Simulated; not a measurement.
# Phonons of ZrN with PBEsol and PBE

ZrN, cubic, space group Fm3̄m (No. 225). Each set was computed at the lattice constants that its functional gives at zero pressure. Both runs share their settings: phonons by linear response on a 4 × 4 × 4 mesh of wavevectors (a plane-wave cutoff of 420 eV and 20 × 20 × 20 k-points).

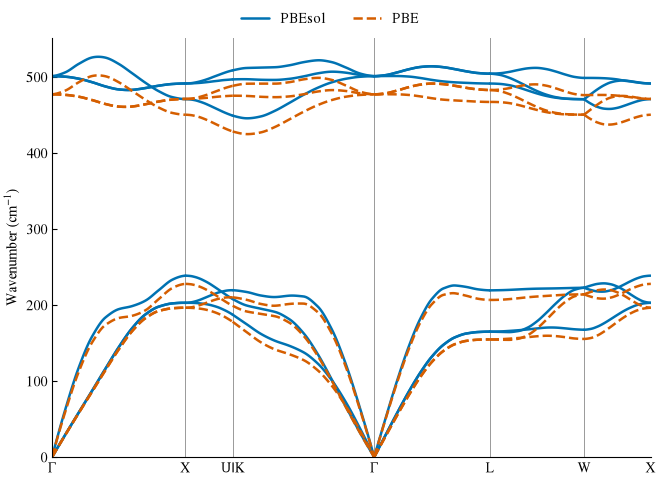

| functional | lattice constants | highest frequency on the path |
| --- | --- | --- |
| PBEsol | a = 4.552 Å | 526 cm⁻¹ |
| PBE | a = 4.595 Å | 501 cm⁻¹ |

PBEsol has the smaller cell and the higher top frequency, PBE the larger cell and the lower: 2.8 % more volume goes with a top frequency 4.6 % lower. At X the lowest branch lies at 203 cm⁻¹ (PBEsol) and 196 cm⁻¹ (PBE).

Measured cost of the runs behind these results (DFPT phonons, ZrN, 2 atoms, k-mesh 20×20×20, cutoff 420 eV, q-mesh 4×4×4), on shared hosts:

| level | hardware | wall time |
| --- | --- | --- |
| PBEsol | 4 threads of Intel Xeon at 2.70GHz | 13 min |
| PBE | 4 threads of Arm Neoverse V2 | 10 min |
